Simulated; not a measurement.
**How AlTlTe2 (model structure) absorbs and reflects light**

Wanted: where AlTlTe2 (model structure) starts to absorb, how strongly, and its refractive index. The cell was made here by substitution or stacking, whether or not such a phase is known. It was built so: All Fe replaced by Al and Se replaced by Te in the I-4m2 structure of TlFeSe2.

Program: an electronic-structure code. Level of theory: DFT, PBE, plane-wave PAW, default files, scalar-relativistic, independent-particle optical response without local fields. Results are calculated unless marked as measured.

## Step 1: The starting structure

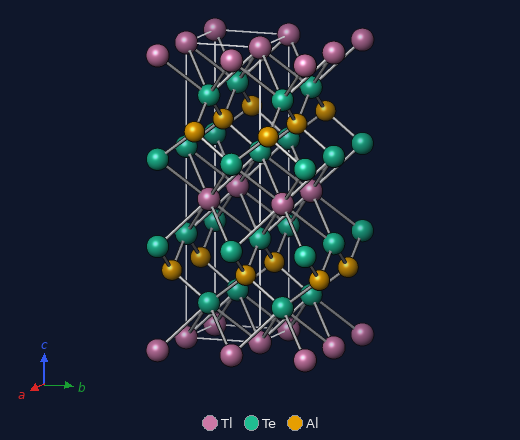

Start, viewed slightly off an axis; thallium pink, tellurium teal, aluminium orange. 2×2×1 cells are drawn. This picture shows the conventional cell, with its axes. Some periodic images of atoms are drawn too.

Structure file:

```cif
data_structure
_symmetry_space_group_name_H-M 'P 1'
_symmetry_Int_Tables_number 1
_cell_length_a 7.9559
_cell_length_b 7.9559
_cell_length_c 7.9559
_cell_angle_alpha 151.343
_cell_angle_beta 151.343
_cell_angle_gamma 40.973
_cell_volume 115.57
loop_
_atom_site_label
_atom_site_type_symbol
_atom_site_fract_x
_atom_site_fract_y
_atom_site_fract_z
_atom_site_occupancy
Tl1 Tl 0.00000 0.00000 0.00000 1
Te2 Te 0.35209 0.35209 0.00000 1
Te3 Te 0.64791 0.64791 0.00000 1
Al4 Al 0.25000 0.75000 0.50000 1
```

## Step 2: Relaxation

Spectra hang on bond lengths, so the cell is first brought to its minimum.

This step: DFT, PBE, plane-wave PAW, default files, scalar-relativistic, relaxation.

Contents of input.yaml:

```yaml
crystal:
  lattice:
    - [-1.96891725, 1.96891725, 7.45268535]
    - [1.96891725, -1.96891725, 7.45268535]
    - [1.96891725, 1.96891725, -7.45268535]
  atoms:
    - { symbol: Tl, position: [0.0, 0.0, 0.0] }
    - { symbol: Te, position: [0.352091, 0.352091, 0.0] }
    - { symbol: Te, position: [0.647909, 0.647909, 0.0] }
    - { symbol: Al, position: [0.25, 0.75, 0.5] }
kpoints:
  mp_grid: { grid: [8, 8, 8] }
scf:
  occupations: { method: fermi_dirac, width: 0.05 }
hamiltonian:
  xc: pbe
  pseudopotentials: { kind: paw }
output:
  forces: true
  stress: true
relax:
  f_tol: 0.02
  max_steps: 50
  cell: {}
```

Launch:

```console
$ dft run input.yaml --threads 4 --pin off --max-ram 8192MiB --backend cpu --events-out ev --progress --plain --runs-dir out
```

Numbers of over 12 decimals in the logs are rounded to 6 here.

Output:

```text
basis.fft_grid_basis auto: the FFT boxes are laid along the combinations [[1, 0, 1], [0, 1, 1], [0, 0, 1]] of the cell's own vectors, 3.938, 3.938 and 7.956 Å long. The dense box has 27×27×54 points. Along the cell's own vectors, as sized, it would have 54×54×54, 4.00 times as many. Of the 8 symmetry operations that the crystal satisfies within crystal.symmetry.tolerance (time reversal apart; of a slab, those that ke [...]
Engine: dft, aarch64-unknown-linux-gnu
Pseudopotentials: kind: paw
Pseudopotential: Tl, paw, valence charge 13, recommended cutoff 420 eV (normal), Tl.paw
Pseudopotential: Te, paw, valence charge 16, recommended cutoff 420 eV (normal), Te.paw
Pseudopotential: Al, paw, valence charge 3, recommended cutoff 420 eV (normal), Al.paw
Functional definition: PBE
  parameter kappa = 0.804
  parameter beta = 0.066725
  exchange = pbe_x(kappa = kappa, mu = beta*pi^2/3)
  correlation = pbe_c(beta = beta)
Crystal: 4 atoms, lattice volume = 115.565 Å³
Basis set: ecut = 420 eV, 2269 PW (Γ), FFT grids on a1+a3, a2+a3, a3, exchange–correlation on 54×54×108 points (8 copies of the dense FFT grid, shifted against one another)
Bands: 29, of which v1, the nominal top of the filled ones, is band 24 counted from 1 (23 counted from 0)
Symmetry: 8 space group operations
Space group: I-4m2 (ITA 119), of the structure as read, at distance tolerance 4.9e-5 Å
k-points: 59 of 512 (time reversal used)
Non-local potential: Tl, projectors of the file, l = 0: 2, l = 1: 2, l = 2: 2, l = 3: 1
Non-local potential: Te, projectors of the file, l = 0: 2, l = 1: 2, l = 2: 2, l = 3: 2
Non-local potential: Al, projectors of the file, l = 0: 2, l = 1: 2, l = 2: 1
PAW form: soft (Blöchl's): semilocal exchange-correlation on the pseudo side does not see the compensation charge
PAW one-centre angular grid: Tl, 590 points (default); XC on 64 Gauss nodes
PAW one-centre angular grid: Te, 590 points (default); XC on 64 Gauss nodes
PAW one-centre angular grid: Al, 110 points (default); XC on 64 Gauss nodes
Initial density: superposition of atomic densities (neutral atoms: chi_scale 0, normalization atom), corrected by the library's trained network
Initial wavefunctions: pseudopotential atomic-orbital guess
Functional: x = pbe(κ = 0.804, μ = 0.219515), c = pbe(β = 0.066725)
SCF iter   1: F=—  HF=-25942.558599 eV  |F-HF|=—  |Δ(HF+E_count)|=         —  Δρ=1.16e-3  dr2=3.12e-3  ethr=1.77e-3  ⟨swp⟩=7.2  Hψ=8205  notcnv=0
preconditioner: auto → Resta (q_TF=auto, 2.357 Å⁻¹)  ε∞=4.0  [insulator: Δε(μ)=0.134 eV  Ē_g=10.467 eV  σ=0.050 eV  W_gap=0.57  n_scr=24 (ndim 8)  ℏωp=18.3 eV  f_vac=0.000  D(μ)=0.29/eV (n_scr^D=0)  ε∞_Penn≈4.0]
SCF iter   2: F=—  HF=-25942.556763 eV  |F-HF|=—  |Δ(HF+E_count)|=   1.84e-3  Δρ=5.95e-4  dr2=6.52e-4  ethr=6.49e-6  ⟨swp⟩=2.2  Hψ=3675  notcnv=0  defer=3
SCF iter   3: F=—  HF=-25942.556883 eV  |F-HF|=—  |Δ(HF+E_count)|=   1.20e-4  Δρ=2.43e-4  dr2=9.93e-5  ethr=1.36e-6  ⟨swp⟩=2.7  Hψ=2814  notcnv=0  defer=3
SCF iter   4: F=—  HF=-25942.556997 eV  |F-HF|=—  |Δ(HF+E_count)|=   1.14e-4  Δρ=8.41e-5  dr2=7.96e-6  ethr=2.07e-7  ⟨swp⟩=2.0  Hψ=2158  notcnv=0  defer=3
SCF iter   5: F=—  HF=-25942.557002 eV  |F-HF|=—  |Δ(HF+E_count)|=   4.88e-6  Δρ=1.77e-5  dr2=4.41e-7  ethr=1.66e-8  ⟨swp⟩=2.1  Hψ=3099  notcnv=0  defer=3
SCF iter   6: F=-25942.557003 eV  HF=-25942.557003 eV  |F-HF|=5.23e-8  |Δ(HF+E_count)|=   2.89e-7  Δρ=6.09e-6  dr2=8.48e-8  ethr=2.08e-10  ⟨swp⟩=5.6  Hψ=6268  notcnv=0
SCF 1 converged in 6 iterations: F = -25942.557003 eV  dr2 = 8.48e-8
  greatest PAW one-centre occupation: 0.998 electrons in one spin orbital (limit 2), on the Te atom at site 1 (counted from 0), in its partial waves of l = 2
relax step   1: F+E_penalty+E_count = -25942.55700257 eV  Δ(F+E_penalty+E_count) = +0.000e0 eV  max|allowed force component| = 1.657e0 eV/Å  Δτ_max = 0.0000 Å  P = +8.635 GPa  Ω = 115.565 Å³  (6 SCF iters, dr2 threshold 1.00e-7 eV, accepted)
Crystal: 4 atoms, lattice volume = 129.707 Å³
Basis set: ecut = 420 eV, 2549 PW (Γ), FFT grids on a1+a3, a2+a3, a3, exchange–correlation on 54×54×108 points (8 copies of the dense FFT grid, shifted against one another)
Initial density: handed on by an earlier stage of this run
Initial wavefunctions: those handed on with the density
iter 1 solved again at ethr=1.42e-4 eV; its pass at ethr=3.10e-3 eV (dr2=6.83e-2 eV) is discarded
SCF iter   1: F=—  HF=-25943.102142 eV  |F-HF|=—  |Δ(HF+E_count)|=         —  Δρ=6.23e-3  dr2=6.80e-2  ethr=1.42e-4  ⟨swp⟩=1.2  Hψ=10817  notcnv=0
preconditioner: auto → Resta (q_TF=auto, 2.312 Å⁻¹)  ε∞=4.0  [insulator: Δε(μ)=0.208 eV  Ē_g=10.035 eV  σ=0.050 eV  W_gap=0.71  n_scr=32 (ndim 8)  ℏωp=17.3 eV  f_vac=0.015  D(μ)=0.14/eV (n_scr^D=0)  ε∞_Penn≈4.0]
SCF iter   2: F=—  HF=-25943.087612 eV  |F-HF|=—  |Δ(HF+E_count)|=   1.45e-2  Δρ=3.32e-3  dr2=1.59e-2  ethr=1.42e-4  ⟨swp⟩=2.1  Hψ=2257  notcnv=0
SCF iter   3: F=—  HF=-25943.085722 eV  |F-HF|=—  |Δ(HF+E_count)|=   1.89e-3  Δρ=7.60e-4  dr2=1.08e-3  ethr=3.31e-5  ⟨swp⟩=2.0  Hψ=2471  notcnv=0
SCF iter   4: F=—  HF=-25943.086087 eV  |F-HF|=—  |Δ(HF+E_count)|=   3.65e-4  Δρ=2.07e-4  dr2=1.07e-4  ethr=2.26e-6  ⟨swp⟩=2.0  Hψ=2358  notcnv=0
SCF iter   5: F=—  HF=-25943.086183 eV  |F-HF|=—  |Δ(HF+E_count)|=   9.55e-5  Δρ=7.21e-5  dr2=8.38e-6  ethr=2.23e-7  ⟨swp⟩=2.0  Hψ=3129  notcnv=0
SCF iter   6: F=—  HF=-25943.086194 eV  |F-HF|=—  |Δ(HF+E_count)|=   1.11e-5  Δρ=1.84e-5  dr2=4.96e-7  ethr=1.75e-8  ⟨swp⟩=2.0  Hψ=3131  notcnv=0
SCF iter   7: F=-25943.086194 eV  HF=-25943.086194 eV  |F-HF|=1.75e-8  |Δ(HF+E_count)|=   4.71e-7  Δρ=3.37e-6  dr2=1.48e-8  ethr=8.33e-10  ⟨swp⟩=5.0  Hψ=5924  notcnv=0
SCF 2 converged in 7 iterations: F = -25943.086194 eV  dr2 = 1.48e-8
  greatest PAW one-centre occupation: 0.998 electrons in one spin orbital (limit 2), on the Te atom at site 2 (counted from 0), in its partial waves of l = 2
relax step   2: F+E_penalty+E_count = -25943.08619415 eV  Δ(F+E_penalty+E_count) = -5.292e-1 eV  max|allowed force component| = 3.445e-1 eV/Å  Δτ_max = 0.1560 Å  P = +0.158 GPa  Ω = 129.707 Å³  energy of the carried Pulay correction = -2.782e-3 eV  (7 SCF iters, dr2 threshold 4.00e-7 eV, accepted)
Crystal: 4 atoms, lattice volume = 133.464 Å³
Basis set: ecut = 420 eV, 2581 PW (Γ), FFT grids on a1+a3, a2+a3, a3, exchange–correlation on 54×54×108 points (8 copies of the dense FFT grid, shifted against one another)
iter 1 solved again at ethr=1.87e-5 eV; its pass at ethr=3.10e-3 eV (dr2=8.99e-3 eV) is discarded
SCF iter   1: F=—  HF=-25943.120307 eV  |F-HF|=—  |Δ(HF+E_count)|=         —  Δρ=2.26e-3  dr2=9.41e-3  ethr=1.87e-5  ⟨swp⟩=2.1  Hψ=9899  notcnv=0
preconditioner: auto → Resta (q_TF=auto, 2.301 Å⁻¹)  ε∞=3.9  [insulator: Δε(μ)=0.478 eV  Ē_g=9.972 eV  σ=0.050 eV  W_gap=0.98  n_scr=32 (ndim 8)  ℏωp=17.0 eV  f_vac=0.005  D(μ)=0.01/eV (n_scr^D=0)  ε∞_Penn≈3.9]
SCF iter   2: F=—  HF=-25943.118558 eV  |F-HF|=—  |Δ(HF+E_count)|=   1.75e-3  Δρ=1.26e-3  dr2=2.64e-3  ethr=1.87e-5  ⟨swp⟩=1.1  Hψ=1716  notcnv=0
SCF iter   3: F=—  HF=-25943.118062 eV  |F-HF|=—  |Δ(HF+E_count)|=   4.96e-4  Δρ=1.79e-4  dr2=4.77e-5  ethr=5.50e-6  ⟨swp⟩=2.0  Hψ=2250  notcnv=0
SCF iter   4: F=—  HF=-25943.118121 eV  |F-HF|=—  |Δ(HF+E_count)|=   5.91e-5  Δρ=4.64e-5  dr2=3.62e-6  ethr=9.93e-8  ⟨swp⟩=2.8  Hψ=3243  notcnv=0
SCF iter   5: F=-25943.118122 eV  HF=-25943.118122 eV  |F-HF|=2.63e-9  |Δ(HF+E_count)|=   1.59e-6  Δρ=1.16e-5  dr2=3.51e-7  ethr=8.33e-10  ⟨swp⟩=5.2  Hψ=6594  notcnv=0
SCF 3 converged in 5 iterations: F = -25943.118122 eV  dr2 = 3.51e-7
relax step   3: F+E_penalty+E_count = -25943.11812236 eV  Δ(F+E_penalty+E_count) = -3.193e-2 eV  max|allowed force component| = 4.159e-2 eV/Å  Δτ_max = 0.0579 Å  P = -0.170 GPa  Ω = 133.464 Å³  energy of the carried Pulay correction = -3.468e-3 eV  (5 SCF iters, dr2 threshold 4.00e-7 eV, accepted)
[...]
relax step   4: F+E_penalty+E_count = -25943.11927581 eV  Δ(F+E_penalty+E_count) = -1.153e-3 eV  max|allowed force component| = 4.643e-3 eV/Å  Δτ_max = 0.0092 Å  P = -0.047 GPa  Ω = 132.624 Å³  energy of the carried Pulay correction = -3.316e-3 eV  (5 SCF iters, dr2 threshold 1.08e-7 eV, accepted)
[...]
relax step   5: F+E_penalty+E_count = -25943.11941007 eV  Δ(F+E_penalty+E_count) = -1.343e-4 eV  max|allowed force component| = 3.957e-5 eV/Å  Δτ_max = 0.0027 Å  P = -0.001 GPa  Ω = 132.361 Å³  energy of the carried Pulay correction = -3.269e-3 eV  (5 SCF iters, dr2 threshold 1.81e-8 eV, accepted)
Basis set: ecut = 420 eV, 2549 PW (Γ), FFT grids on a1+a3, a2+a3, a3, exchange–correlation on 60×60×108 points (8 copies of the dense FFT grid, shifted against one another)
Initial wavefunctions: pseudopotential atomic-orbital guess (no wavefunctions were taken with the density)
iter 1 solved again at ethr=2.50e-7 eV; its pass at ethr=3.10e-3 eV (dr2=1.20e-4 eV) is discarded
SCF iter   1: F=—  HF=-25943.121214 eV  |F-HF|=—  |Δ(HF+E_count)|=         —  Δρ=3.26e-4  dr2=6.36e-6  ethr=2.50e-7  ⟨swp⟩=3.3  Hψ=12421  notcnv=0
preconditioner: auto → Resta (q_TF=auto, 2.304 Å⁻¹)  ε∞=3.9  [insulator: Δε(μ)=0.423 eV  Ē_g=9.997 eV  σ=0.050 eV  W_gap=0.96  n_scr=32 (ndim 8)  ℏωp=17.1 eV  f_vac=0.004  D(μ)=0.02/eV (n_scr^D=0)  ε∞_Penn≈3.9]
SCF iter   2: F=—  HF=-25943.122718 eV  |F-HF|=—  |Δ(HF+E_count)|=   1.50e-3  Δρ=1.65e-4  dr2=1.38e-6  ethr=1.33e-8  ⟨swp⟩=3.0  Hψ=3213  notcnv=0
SCF iter   3: F=—  HF=-25943.123217 eV  |F-HF|=—  |Δ(HF+E_count)|=   4.99e-4  Δρ=2.32e-5  dr2=4.31e-8  ethr=2.87e-9  ⟨swp⟩=2.0  Hψ=2543  notcnv=0
SCF iter   4: F=—  HF=-25943.123226 eV  |F-HF|=—  |Δ(HF+E_count)|=   9.34e-6  Δρ=1.18e-6  dr2=1.09e-9  ethr=8.99e-11  ⟨swp⟩=2.0  Hψ=2543  notcnv=0
SCF iter   5: F=—  HF=-25943.123226 eV  |F-HF|=—  |Δ(HF+E_count)|=   8.75e-9  Δρ=4.13e-7  dr2=1.54e-10  ethr=2.27e-12  ⟨swp⟩=2.0  Hψ=3127  notcnv=0
SCF iter   6: F=-25943.123226 eV  HF=-25943.123226 eV  |F-HF|=3.27e-11  |Δ(HF+E_count)|=   1.76e-9  Δρ=8.11e-8  dr2=7.87e-12  ethr=1.00e-12  ⟨swp⟩=5.1  Hψ=6023  notcnv=0
SCF 6 converged in 6 iterations: F = -25943.123226 eV  dr2 = 7.87e-12
relax step   6: F+E_penalty+E_count = -25943.12322637 eV  Δ(F+E_penalty+E_count) = -3.816e-3 eV  max|allowed force component| = 1.091e-4 eV/Å  Δτ_max = 0.0000 Å  P = +0.012 GPa  Ω = 132.361 Å³  stress off target by 2.57e-2 GPa  SCF on the basis re-selected at this cell (its energy is not comparable with the rows above)  (6 SCF iters)
basis re-selected at this cell: Δ(F+E_penalty+E_count) = -3.816e-3 eV, ΔP = +0.013 GPa vs the last step (what re-selecting the basis moved, of the pressure what is left beyond the Pulay correction that the steps carried, after the strain that the cell walked since its last selection, with what the two solves' SCF thresholds leave and, on support functions, any second-order correction that the steps lacked; it is no measure of the basis error at this ecutwfc). The dense FFT grid was sized anew with the basis: this SCF ran on 30×30×54 points, the steps before it on 27×27×54, so part of this shift can come from that change (see relax.cell in the input reference). [rest of the remark cut]
SCF converged after 6 iterations
Free energy (F): -25943.123226 eV
Harris-Foulkes:  -25943.123226 eV  (|F-HF|=3.27e-11)
Internal energy: -25943.122897 eV  (E = F + TS)
E sigma→0 (E₀):  -25943.123062 eV
Entropy (-TS):   -0.000329 eV (-0.082 meV/atom)
Fermi energy:    7.047454 eV
--- Per-component energies (eV) ---
  E_band       = -591.700267
  E_kinetic    = 714.054502
  E_local      = -3930.481717  (includes V_loc(G=0)·N_el)
  E_nonlocal   = -292.064167
  E_hartree    = 2164.777049
  E_xc         = -518.215855
  E_vxc        = -377.938237  (∫ρ·V_xc dr)
  E_paw        = -19955.069527  (= ΣΔE_a)
  E_vpaw       = -1034.824496  (= ΣTr[D̂ρ^β])
  E_aug_tail   = -0.000350  (compensation charges beyond the density's cutoff)
  E_ewald      = -4126.122832
  E_smearing   = -0.000329  (= −TS)
  E_closure    = -0.000000  (closes the sum)
  Σ components = -25943.123226   (vs F -25943.123226, Δ=0.00e0)
--- Forces (eV/Å), atoms counted from 1 ---
  atom   1  Tl    -0.00000000    -0.00000000     0.00000000
  atom   2  Te    -0.00000000    -0.00000000    -0.00010912
  atom   3  Te     0.00000000     0.00000000     0.00010912
  atom   4  Al    -0.00000000     0.00000000    -0.00000000
  max |Σ_I F_I| component: 2.34e-17 eV/Å
--- Stress (GPa, compression-positive) ---
        0.025658       0.000000       0.000000
        0.000000       0.025658       0.000000
        0.000000      -0.000000      -0.016551
  P = ⅓ Tr σ = 0.0116 GPa (0.116 kbar)
--- Relaxed structure (5 steps of the walk, 5 accepted, 1 SCFs on fresh bases) ---
  F+E_penalty+E_count = -25943.12322637 eV   max|allowed force component| = 1.091e-4 eV/Å   (the final SCF, on the basis selected at the relaxed cell)
  cell:  # Å, volume = 132.3610 Å³
    - [-2.102909, 2.102909, 7.482713]
    - [2.102909, -2.102909, 7.482713]
    - [2.102909, 2.102909, -7.482713]
  atoms:
    - { symbol: Tl, position: [-1.236563471195894e-19, -1.2365634711958914e-19, 0] }
    - { symbol: Te, position: [0.359467, 0.359467, 0] }
    - { symbol: Te, position: [0.640533, 0.640533, 0] }
    - { symbol: Al, position: [0.250000, 0.750000, 0.500000] }
```

Elapsed: 25 s, on 4 threads of Arm Neoverse V2, shared host; peak memory 0.52 GiB.

Step by step:

```
step  energy less that of the first step (eV)  largest force component (eV/Å)  pressure (GPa)  volume (Å³)
   1                                   0.0000                          1.6570            8.64       115.57
   2                                  -0.5292                          0.3445            0.16       129.71
   3                                  -0.5611                          0.0416           -0.17       133.46
   4                                  -0.5623                          0.0046           -0.05       132.62
   5                                  -0.5624                          0.0000            0.00       132.36
  6*                                  -0.5662                          0.0001            0.01       132.36
```

Relaxation steps marked * repeat the geometry before them on a plane-wave basis chosen anew for their cell, so energy and pressure can jump there.

The run keeps the 8 symmetry operations that it works with, so distortions that break them were not tested.

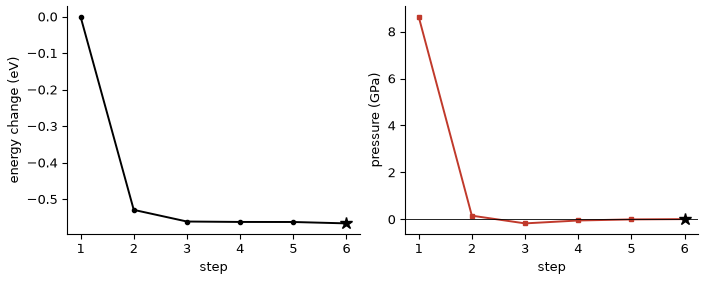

Energy and pressure along the relaxation. Stars mark steps on a basis chosen anew.

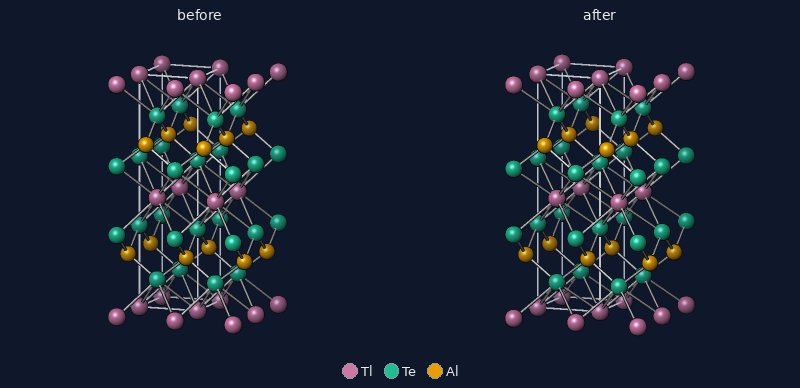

Before and after, at one scale.

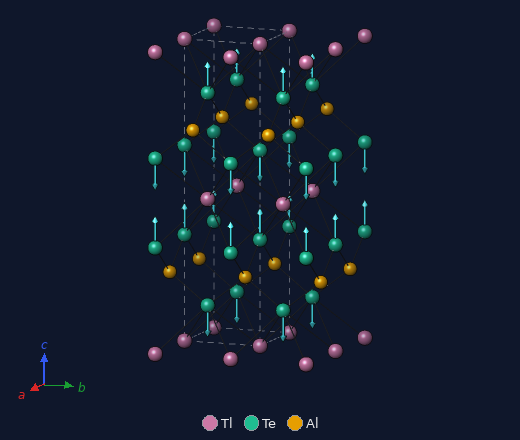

Displacements in the relaxation, exaggerated, measured against the changing cell; the longest in the cell stands for 0.11 Å. 2×2×1 conventional cells are drawn. Some periodic images of atoms are drawn too.

```
conventional cell, symmetrised  before   after   change
                         a (Å)   3.938   4.206   +6.8 %
                         b (Å)   3.938   4.206   +6.8 %
                         c (Å)  14.905  14.965   +0.4 %
              volume (Å³/atom)   28.89   33.09  +14.5 %
```

The atoms that moved most (Å, as changes of fractional coordinates times the final cell):

```
atom     dx     dy      dz  length
 Te3  0.000  0.000  -0.110   0.110
 Te2  0.000  0.000   0.110   0.110
```

The relaxed structure:

```cif
data_structure
_symmetry_space_group_name_H-M 'P 1'
_symmetry_Int_Tables_number 1
_cell_length_a 8.0520
_cell_length_b 8.0520
_cell_length_c 8.0520
_cell_angle_alpha 149.722
_cell_angle_beta 149.722
_cell_angle_gamma 43.350
_cell_volume 132.36
loop_
_atom_site_label
_atom_site_type_symbol
_atom_site_fract_x
_atom_site_fract_y
_atom_site_fract_z
_atom_site_occupancy
Tl1 Tl 0.00000 0.00000 0.00000 1
Te2 Te 0.35947 0.35947 0.00000 1
Te3 Te 0.64053 0.64053 0.00000 1
Al4 Al 0.25000 0.75000 0.50000 1
```

The relaxation ends with a largest force component of 1.1e-4 eV/Å and a pressure of 0.01 GPa.

[end of part 1 of 3]

[Logs are printed without paths, hosts, clocks, repeated set-up lines and the standing remarks that a program may print on its own settings, such as how far it seeks lower states.]

[Hosts, paths, dates, database ids (printed as entryN), source tags and the programs' standing remarks are cut or masked in the printed files.]
